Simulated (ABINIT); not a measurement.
# Excitons of CsSnBr3 (Pm-3m): kernels and approximations, part 2 of 2

Aim: the absorption spectrum of CsSnBr3 (Pm-3m) with electron-hole interaction, and what each part of the kernel does.

ABINIT 10.8.3; PBE and many-body steps on it, plane waves. Known limits of the many-body steps: not at the basis limit; screening runs away on this mesh; no spin-orbit coupling; coarse k mesh; bindings not settled in the k mesh.

So far. Step 5 (Excitons): The lowest state lies at 1.654 eV, 0.101 eV under the direct gap. Step 6 (Triplet (no exchange term)): The lowest triplet lies at 1.490 eV; without spin-orbit coupling triplets are dark, so no spectrum is read.

## Step 7: Beyond Tamm-Dancoff

Level of this step: Bethe-Salpeter equation on PBE with a scissors shift, plane waves, norm-conserving pseudopotentials (ABINIT).

The input, run.abi:

```
acell 3*1.0 Angstrom
rprim 
  5.839005610000 0.000000000000 0.000000000000
  0.000000000000 5.839005610000 0.000000000000
  0.000000000000 0.000000000000 5.839005610000
ntypat 3
znucl 55 50 35
natom 5
typat 1 2 3 3 3
xred 
  0.000000000000 0.000000000000 0.000000000000
  0.500000000000 0.500000000000 0.500000000000
  0.500000000000 0.000000000000 0.500000000000
  0.500000000000 0.500000000000 0.000000000000
  0.000000000000 0.500000000000 0.500000000000
pp_dirpath "pseudos"
pseudos "Cs.upf, Sn.upf, Br.upf"
ecut 38
ngkpt 2 2 2
nshiftk 1
shiftk 0 0 0
kptopt 1
chksymbreak 0
istwfk *1
occopt 1
irdwfk 1
optdriver 99
bs_calctype 1
mbpt_sciss 1.252 eV
bs_loband 36
nband 44
bs_exchange_term 1
bs_coulomb_term 11
bs_coupling 1
bs_algorithm 1
bs_freq_mesh 0 6 0.05 eV
zcut 0.15 eV
ecuteps 4
ecutwfn 19
inclvkb 2
irdscr 1
indata_prefix "in"
outdata_prefix "out"
tmpdata_prefix "tmp"
```

Run with:

```console
OMP_NUM_THREADS=1 mpirun -n 4 abinit run.abi > log
```

Numbers of over 12 decimals in the logs are rounded to 6 here.

What it wrote:

```text
.Version 10.8.3 of ABINIT. v10.8.2 released Aug 2026.

 Symmetries : space group Pm -3 m (#221); Bravais cP (primitive cubic)
[... echo of the input left out ...]
== DATASET  1 ==================================================================
-   mpi_nproc: 4, omp_nthreads: 1 (-1 if OMP is not activated)

--- !DatasetInfo
iteration_state: {dtset: 1, }
dimensions: {natom: 5, nkpt: 4, mband: 44, nsppol: 1, nspinor: 1, nspden: 1, mpw: 5400, }
cutoff_energies: {ecut:  19.0, pawecutdg:  -1.0, }
electrons: {nelect:   8.20000000E+01, charge:   0.00000000E+00, occopt:   1.00000000E+00, tsmear:   1.00000000E-02, }

 Exciton: Calculation of dielectric properties by solving the Bethe-Salpeter equation
 in frequency domain and reciprocal space on a transitions basis set.
 Based on a program developed by L. Reining, V. Olevano, F. Sottile,
 S. Albrecht, and G. Onida. Incorporated in ABINIT by M. Giantomassi.

.Using double precision arithmetic ; gwpc =  8

[... cell and pseudopotentials left out ...]
--------------------------------------------------------------------------------

 ==== K-mesh for the wavefunctions ====
 Number of points in the irreducible wedge :     4
[... list of points left out ...]
 Together with 48 symmetry operations and time-reversal symmetry
 yields     8 points in the full Brillouin Zone.

 ==== Q-mesh for the screening function ====
 Number of points in the irreducible wedge :     4
[... list of points left out ...]
 Together with 48 symmetry operations and time-reversal symmetry
 yields     8 points in the full Brillouin Zone.

 vcoul_init : cutoff-mode = AUXILIARY_FUNCTION
 q-points for optical limit:   1
     1)      0.000010    0.000020    0.000030
 setmesh: FFT mesh size selected  =    32x   32x   32
          total number of points  =        32768
[...]
q = (  1.756135  0.000000  0.000000) [r.l.u.]
 q = (  0.000000  1.756135  0.000000) [r.l.u.]
 q = (  0.000000  0.000000  1.756135) [r.l.u.]
 q = (  1.756135  0.000000  0.000000) [r.l.u.]
 q = (  0.000000  1.756135  0.000000) [r.l.u.]
 q = (  0.000000  0.000000  1.756135) [r.l.u.]
 Number of electrons calculated from density =   81.4969; Expected =   82.0000
 average of density, n =  0.060664
 r_s =    1.5788
 omega_plasma =   23.7585 [eV]

. Writing resonant excitonic Hamiltonian on file out_BSR; file size=   0.00 [Gb].
. Writing coupling excitonic Hamiltonian on file out_BSC; file size=   0.00 [Gb].
. Direct diagonalization of the full excitonic Hamiltonian, Matrix size= 288
. Using LAPACK sequential version to solve FHv = ev with H positive definite.
 First excitonic eigenvalue:    1.66 [eV].
 Last  excitonic eigenvalue:    8.81 [eV].

 GW  direct gap       1.75  0.00 [eV]
 EXC direct gap       1.66  0.00 [eV]
 EXC binding energy   0.10  0.00 [eV]

 Excitonic eigenvalues up to the GW energy gap [eV]
145 (  1.66  0.00)
146 (  1.66  0.00)
147 (  1.66  0.00)

 Macroscopic dielectric function:
 omega [eV] <KS_RPA_nlf>  <GW_RPA_nlf>  <BSE>
   0.0000 124.8620   0.0000  42.4197   0.0000  44.4706   0.0000
   0.0500 125.5704   6.3870  42.4487   0.1793  44.5069   0.2251
   0.1000 127.7074  13.3736  42.5360   0.3602  44.6161   0.4526
[...]
0.4000 142.0343 137.3592  44.3668   1.5848  46.9210   2.0187
   0.4500 108.3475 181.9299  44.9167   1.8332  47.6190   2.3448

 Writing KS-RPA macroscopic dielectric function without local fields to file: out_RPA_NLF_MDF
 Writing GW-RPA macroscopic dielectric function without local fields to file: out_GW_NLF_MDF
 Writing EXC Macroscopic dielectric function to file: out_EXC_MDF

== END DATASET(S) ==============================================================
================================================================================

 -outvars: echo values of variables after computation  --------
           etotal      0.0000000000E+00
            nband          44
             nkpt           4
          spgroup         221
 [... the other variables as echoed above ...]

 Calculation completed.
```

It took 12 s on 4 MPI ranks of Intel Xeon Platinum 8259CL at 2.50GHz (Skylake/Cascade Lake), shared host; peak memory 0.66 GiB; 47 s of CPU time.

This step gave:

- direct gap of the transition levels: 1.755 eV
- transitions in the window: 144
- lowest state: 1.66 eV
- binding of the lowest state below the direct gap: 0.09500 eV
- Coulomb term of one mesh cell: 0.03174 eV

The lowest state lies at 1.660 eV, 0.095 eV under the direct gap.

The ε₂ has structure finer than the step of the table below, so its rows give means over 0.5 eV, whole bins alone (the curve runs from 0 to 5.95 eV). Peaks (eV: height): BSE 1.65: 227; no electron-hole interaction 1.75: 210, 3.25: 44.3; Kohn-Sham, no shift 0.50: 206, 2.00: 43.7.

Mean over the three Cartesian directions of q; broadening 0.15 eV; transition window only. Limits: finite bands, cutoff and mesh; no spin-orbit coupling; coarse k mesh. The ε₂ by photon energy; means over each step:

```csv
photon energy (eV),BSE,no electron-hole interaction,"Kohn-Sham, no shift"
0.5,2.87,2.21,125
1.0,12.3,8.42,20.8
1.5,120,78.6,8.19
2.0,52.2,82.7,27.6
2.5,8.49,10.8,5.73
3.0,12.1,19.2,4.95
3.5,4.17,18.1,13.1
4.0,3.77,4.45,5.54
4.5,5.50,9.43,1.24
5.0,3.23,11.1,1.55
5.5,1.19,2.23,0.653
```

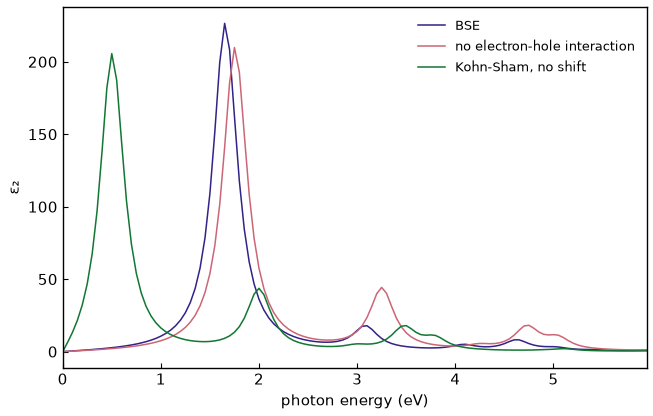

ε₂ against photon energy.

## Step 8: Model screening

Changes to run.abi since step 7:

```diff
@@ -29,9 +29,9 @@
 mbpt_sciss 1.252 eV
-bs_loband 36
-nband 44
+bs_loband 33
+nband 50
 bs_exchange_term 1
-bs_coulomb_term 11
-bs_coupling 1
-bs_algorithm 1
-bs_freq_mesh 0 6 0.05 eV
+bs_coulomb_term 21
+bs_coupling 0
+bs_algorithm 2
+bs_freq_mesh 0 8 0.05 eV
 zcut 0.15 eV
@@ -40,3 +40,6 @@
 inclvkb 2
-irdscr 1
+mdf_epsinf 110.34
+irdden 1
+bs_haydock_niter 300
+bs_haydock_tol -0.02 0
 indata_prefix "in"
```

What it wrote:

```text
.Version 10.8.3 of ABINIT. v10.8.2 released Aug 2026.

 Symmetries : space group Pm -3 m (#221); Bravais cP (primitive cubic)
[... echo of the input left out ...]
== DATASET  1 ==================================================================
-   mpi_nproc: 4, omp_nthreads: 1 (-1 if OMP is not activated)

--- !DatasetInfo
iteration_state: {dtset: 1, }
dimensions: {natom: 5, nkpt: 4, mband: 50, nsppol: 1, nspinor: 1, nspden: 1, mpw: 5400, }
cutoff_energies: {ecut:  19.0, pawecutdg:  -1.0, }
[...]
0.0500 126.7602   6.3877  43.4121   0.1796  43.1617   0.1736
   0.1000 128.8976  13.3750  43.4995   0.3609  43.2463   0.3488
[...]
0.4000 143.2315 137.3648  45.3337   1.5875  45.0185   1.5304
   0.4500 109.5467 181.9363  45.8847   1.8364  45.5500   1.7689

== END DATASET(S) ==============================================================
================================================================================

 -outvars: echo values of variables after computation  --------
           etotal      0.0000000000E+00
            nband          50
             nkpt           4
          spgroup         221
 [... the other variables as echoed above ...]

 Calculation completed.
```

Run time: 45 s. Hardware: 4 MPI ranks; peak memory 0.81 GiB.

This step gave:

```
direct gap of the transition levels : 1.755 eV
transitions in the window           : 648
Coulomb term of one mesh cell       : 0.03174 eV
```

## Step 9: Empty states on the mesh, 4×4×4 mesh, 58 bands

This step: DFT, PBE, plane waves, norm-conserving pseudopotentials.

Changes to run.abi since step 8:

```diff
@@ -18,28 +18,15 @@
 ecut 38
-ngkpt 2 2 2
+ngkpt 4 4 4
 nshiftk 1
-shiftk 0 0 0
-kptopt 1
+shiftk 0.11 0.21 0.31
+kptopt 3
 chksymbreak 0
+iscf -2
+irdden 1
 istwfk *1
-occopt 1
-irdwfk 1
-optdriver 99
-bs_calctype 1
-mbpt_sciss 1.252 eV
-bs_loband 33
-nband 50
-bs_exchange_term 1
-bs_coulomb_term 21
-bs_coupling 0
-bs_algorithm 2
-bs_freq_mesh 0 8 0.05 eV
-zcut 0.15 eV
-ecuteps 4
-ecutwfn 19
-inclvkb 2
-mdf_epsinf 110.34
-irdden 1
-bs_haydock_niter 300
-bs_haydock_tol -0.02 0
+nband 58
+nbdbuf 4
+tolwfr 1e-09
+nstep 60
+prtvol 0
 indata_prefix "in"
```

What it wrote:

```text
.Version 10.8.3 of ABINIT. v10.8.2 released Aug 2026.

 Symmetries : space group Pm -3 m (#221); Bravais cP (primitive cubic)
[... echo of the input left out ...]
== DATASET  1 ==================================================================
-   mpi_nproc: 4, omp_nthreads: 1 (-1 if OMP is not activated)

--- !DatasetInfo
iteration_state: {dtset: 1, }
dimensions: {natom: 5, nkpt: 64, mband: 58, nsppol: 1, nspinor: 1, nspden: 1, mpw: 15068, }
cutoff_energies: {ecut:  38.0, pawecutdg:  -1.0, }
[...]
0.00314    0.19466    0.23177    0.23201    0.25466    0.25532    0.25539    0.27993
   0.28495    0.28751    0.34887    0.35396    0.35462    0.43041    0.43583    0.43704
   0.44064    0.44265
 prteigrs : prtvol=0 or 1, do not print more k-points.

== END DATASET(S) ==============================================================
================================================================================

 -outvars: echo values of variables after computation  --------
            nband          58
             nkpt          64
          spgroup         221
 [... the other variables as echoed above ...]

 Calculation completed.
```

Run time: 12 min. Hardware: 4 MPI ranks; peak memory 1.3 GiB; 50 min of CPU time.

Numbers from this step:

```
gap                                                           : 1.004 eV
k of the valence top                                          : -0.4725, -0.4475, -0.4225
k of the conduction bottom                                    : -0.4725, -0.4475, -0.4225
least direct gap                                              : 1.004 eV
k points computed                                             : 64
lowest point of the top converged band, above the valence top : 6.826 eV
```

On this mesh the gap is 1.004 eV.

## Step 10: Denser, shifted k mesh (4×4×4)

This step: Bethe-Salpeter equation on PBE with a scissors shift, plane waves, norm-conserving pseudopotentials.

Changes to run.abi since step 9:

```diff
@@ -23,10 +23,23 @@
 chksymbreak 0
-iscf -2
+istwfk *1
+occopt 1
+irdwfk 1
+optdriver 99
+bs_calctype 1
+mbpt_sciss 1.252 eV
+bs_loband 33
+nband 51
+bs_exchange_term 1
+bs_coulomb_term 21
+bs_coupling 0
+bs_algorithm 2
+bs_freq_mesh 0 8 0.05 eV
+zcut 0.15 eV
+ecuteps 3
+ecutwfn 19
+inclvkb 2
+mdf_epsinf 110.34
 irdden 1
-istwfk *1
-nband 58
-nbdbuf 4
-tolwfr 1e-09
-nstep 60
-prtvol 0
+bs_haydock_niter 300
+bs_haydock_tol -0.02 0
 indata_prefix "in"
```

What it wrote:

```text
.Version 10.8.3 of ABINIT. v10.8.2 released Aug 2026.

 Symmetries : space group Pm -3 m (#221); Bravais cP (primitive cubic)
[... echo of the input left out ...]
== DATASET  1 ==================================================================
-   mpi_nproc: 4, omp_nthreads: 1 (-1 if OMP is not activated)

--- !DatasetInfo
iteration_state: {dtset: 1, }
dimensions: {natom: 5, nkpt: 64, mband: 51, nsppol: 1, nspinor: 1, nspden: 1, mpw: 5350, }
cutoff_energies: {ecut:  19.0, pawecutdg:  -1.0, }
[...]
0.0500   6.5552   0.0223   4.7117   0.0039   4.7404   0.0040
   0.1000   6.5658   0.0449   4.7137   0.0079   4.7424   0.0081
[...]
0.4000   6.7954   0.2171   4.7534   0.0326   4.7832   0.0335
   0.4500   6.8674   0.2593   4.7649   0.0371   4.7950   0.0381

== END DATASET(S) ==============================================================
================================================================================

 -outvars: echo values of variables after computation  --------
           etotal      0.0000000000E+00
            nband          51
             nkpt          64
          spgroup         221
 [... the other variables as echoed above ...]

 Calculation completed.
```

Elapsed: 38 min, on 4 MPI ranks; peak memory 5.1 GiB.

Numbers from this step:

```
direct gap of the transition levels : 2.256 eV
transitions in the window           : 5760
Coulomb term of one mesh cell       : 0.01587 eV
```

## Step 11: The runs together

Times are wall times on 4 MPI ranks of Intel Xeon Platinum 8259CL at 2.50GHz (Skylake/Cascade Lake), shared host, good to a factor of about two.

```csv
run,mesh,transitions,broadening (eV),direct gap (eV),lowest state (eV),binding (eV),mesh cell's term (eV),tallest peak (eV),height,time
excitons,2×2×2,648,0.15,1.755,1.654,0.101,0.032,1.65,251,45 s
triplet (no exchange term),2×2×2,144,0.15,1.755,1.490,0.265,0.032,-,-,11 s
beyond Tamm-Dancoff,2×2×2,144,0.15,1.755,1.660,0.095,0.032,1.65,227,12 s
model screening,2×2×2,648,0.15,1.755,-,-,0.032,1.80,205,45 s
"denser, shifted k mesh (4×4×4)",4×4×4,5760,0.15,2.256,-,-,0.016,3.30,6.82,38 min
```

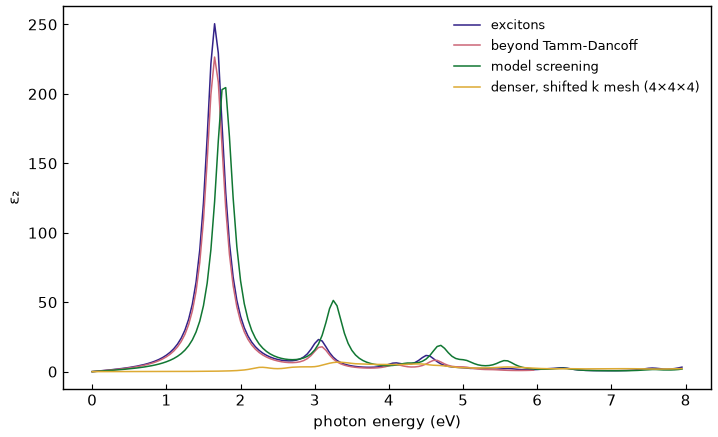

The spectra of the runs.

## Step 12: Results

```
excitons                       : lowest state 1.654 eV
triplet (no exchange term)     : lowest state 1.490 eV
beyond Tamm-Dancoff            : lowest state 1.660 eV
model screening                : tallest peak 1.8 eV
denser, shifted k mesh (4×4×4) : tallest peak 3.3 eV
```

On the 2×2×2 mesh the lowest exciton lies at 1.654 eV, 0.101 eV below the direct gap; one cell of the mesh carries a screened Coulomb term of 0.03 eV, so this binding is not shown settled. Triplet (no exchange term), against «excitons (2×2×2)»: the lowest state moves by −0.164 eV (keys changed: bs_loband, nband, bs_exchange_term and bs_freq_mesh). Triplets are dark. Beyond Tamm-Dancoff, against «excitons (2×2×2)»: the lowest state stays within 0.01 eV (keys changed: bs_loband, nband, bs_coupling and bs_freq_mesh). Model screening, against «excitons (2×2×2)»: the tallest peak goes from 1.65 eV to 1.80 eV (keys changed: bs_coulomb_term, bs_algorithm, irdscr, mdf_epsinf, irdden, bs_haydock_niter and bs_haydock_tol). Denser, shifted k mesh (4×4×4), against «model screening (2×2×2)»: the tallest peak goes from 1.80 eV to 3.30 eV (keys changed: ngkpt, shiftk, kptopt, nband, ecuteps and the band window). For «beyond Tamm-Dancoff» the program prints the energy to 0.01 eV alone, so further digits and smaller shifts mean nothing. A rigid shift treats all transitions alike. In the G0W0 table the openings from the upper filled bands to the empty bands at the same k run from +1.25 to +1.92 eV (median +1.67), where the shift is +1.25 eV, so peaks stand off by such differences. Lines within a few meV of each other can be one level split by numerical noise, or distinct levels. Screening is static and electronic alone, and only transitions inside the band window count. The 2×2×2 mesh is coarse for this cell, which bears on the long-range parts of exchange and screening. The many-body steps are scalar-relativistic: spin-orbit coupling is not in them.

[Paths, hosts, dates, memory and timing lines, banners, echoed tables and standing remarks are left out of the program output.]

[Logs are printed without paths, hosts, clocks, repeated set-up lines and the standing remarks that a program may print on its own settings, such as how far it seeks lower states.]

[Runs of the session that timed out or met a known fault of the program may be left out.]

[Hosts, paths, dates, database ids (printed as entryN), source tags and the programs' standing remarks are cut or masked in the printed files.]

[G0W0 gaps are taken among the corrected bands and points alone; a level outside them can change the order at an edge.]

[Where the unnamed code stands beside ABINIT at settings called matched, ABINIT's density can come from a denser mesh and the files from another edition; pairs whose starting gaps differed by over 0.03 eV were left out, so agreement reads better than it is.]
